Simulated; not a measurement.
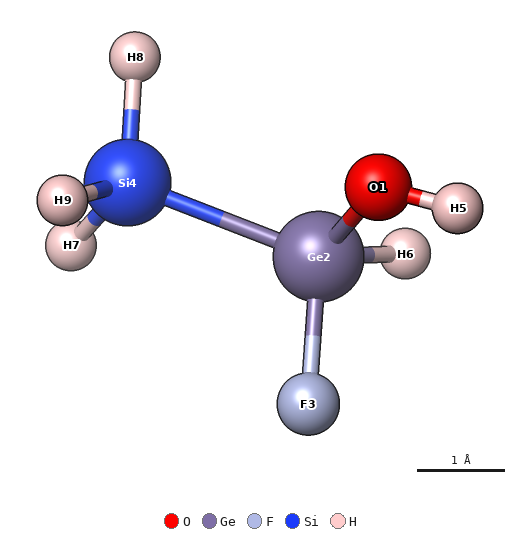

**Figure 1.** The structure as given in the input (ball-and-stick view, seen at a tilt; atoms are numbered from 1 in the order of the input). Sticks mark near contacts.

**Single-point calculation, with input and output: GeSiH5OF**

GeSiH5OF, computed with RKS HSE06 (plane-wave form)-D4/def2-TZVPP.

The geometry comes from this level: PBE0-D4/def2-TZVP.

## Log
```
Functional definition: HSE06
  name "HSE06"
  cite "Heyd, Scuseria & Ernzerhof, J. Chem. Phys. 118, 8207 (2003) doi:10.1063/1.1564060"
  cite "Krukau, Vydrov, Izmaylov & Scuseria, J. Chem. Phys. 125, 224106 (2006) doi:10.1063/1.2404663"
  cite "Heyd & Scuseria, J. Chem. Phys. 120, 7274 (2004) doi:10.1063/1.1668634"
  cite "Ernzerhof & Perdew, J. Chem. Phys. 109, 3313 (1998) doi:10.1063/1.476928"
  cite "Perdew, Burke & Ernzerhof, Phys. Rev. Lett. 77, 3865 (1996) doi:10.1103/PhysRevLett.77.3865"
  parent pbe
  parameter a = 0.25
  parameter omega = 0.11/bohr
  # The whole range is PBE's own exchange, as in plane waves. The composition of these papers is wPBEh.
  exchange = pbe_x - a*pbe_x_sr(omega) + a*exact_x_sr(omega)
  correlation = pbe_c
1294 factors; their error is unknown
108 factors; integrals over basis functions are off by at most 7.2e-7 eV
mean field evaluation 1: about -69223.2320 eV, gradient 6.4e1 eV
mean field evaluation 2: about -69204.4879 eV, gradient 1.2e2 eV
mean field evaluation 4: about -69229.3093 eV, gradient 8.4e0 eV
mean field evaluation 8: about -69229.7089 eV, gradient 2.4e-1 eV
mean field evaluation 16: about -69229.7090 eV, gradient 1.8e-5 eV
mean field -69229.70899890 eV, -2544.1448801274 hartree, gradient 1.8e-5 eV, S^2 0.000000; 0 other end points of the search recorded, 0 dependent functions left out
reference -69229.70904126 eV, -2544.1448816842 hartree; 34, 34 occupied and 188, 188 virtual orbitals, 1294 factors
Total energy: -69229.84646254 eV, -2544.1499318229 hartree
```

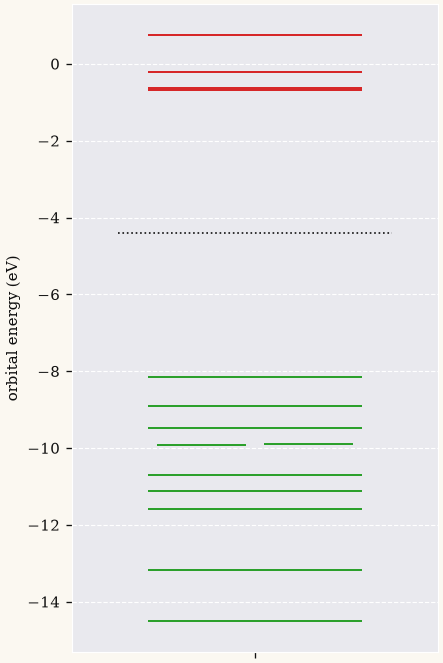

**Figure 2.** Orbital energies near the frontier; the dotted line parts filled from empty levels, and levels within 0.02 eV of each other stand side by side. Highest filled −8.16 eV, lowest empty −0.67 eV, 7.49 eV apart.

This output came from the following input.

## Input file
```yaml
crystal:
  periodic: [false, false, false]
  atoms:
    - {symbol: O, position_ang: [-0.798026, 0.416757, 1.786092]}
    - {symbol: Ge, position_ang: [-0.741836, 0.451231, 0.017481]}
    - {symbol: F, position_ang: [-0.479163, 2.117067, -0.444668]}
    - {symbol: Si, position_ang: [1.166849, -0.812964, -0.638445]}
    - {symbol: H, position_ang: [-1.565767, 0.863053, 2.151910]}
    - {symbol: H, position_ang: [-2.130732, 0.122278, -0.568261]}
    - {symbol: H, position_ang: [1.310790, -0.720791, -2.112936]}
    - {symbol: H, position_ang: [0.962770, -2.229249, -0.242871]}
    - {symbol: H, position_ang: [2.363615, -0.253681, 0.034600]}
basis:
  gaussian: {orbitals: def2-TZVPP}
hamiltonian: {xc: hse06, dispersion: d4}
output: {orbitals: {seedname: orbitals}}
```

Command:
```bash
dft run in.yaml --threads 4 --pin off --events-out ev --progress --plain --max-ram 10444MiB
```

## Results in brief

| quantity | value |
| --- | --- |
| outcome | converged |
| total energy | −69229.8465 eV |
| mean-field energy | −69229.7090 eV |
| dispersion energy | −0.1374 eV |
| SCF solution under orbital rotations | stable |
| HOMO | −8.16 eV |
| LUMO | −0.67 eV |
| hardware | 4 threads of Arm Neoverse V1, 23 GiB of memory available, shared host |
| wall time | 3 s (CPU time 11 s) |
| peak memory | 0.59 GiB |
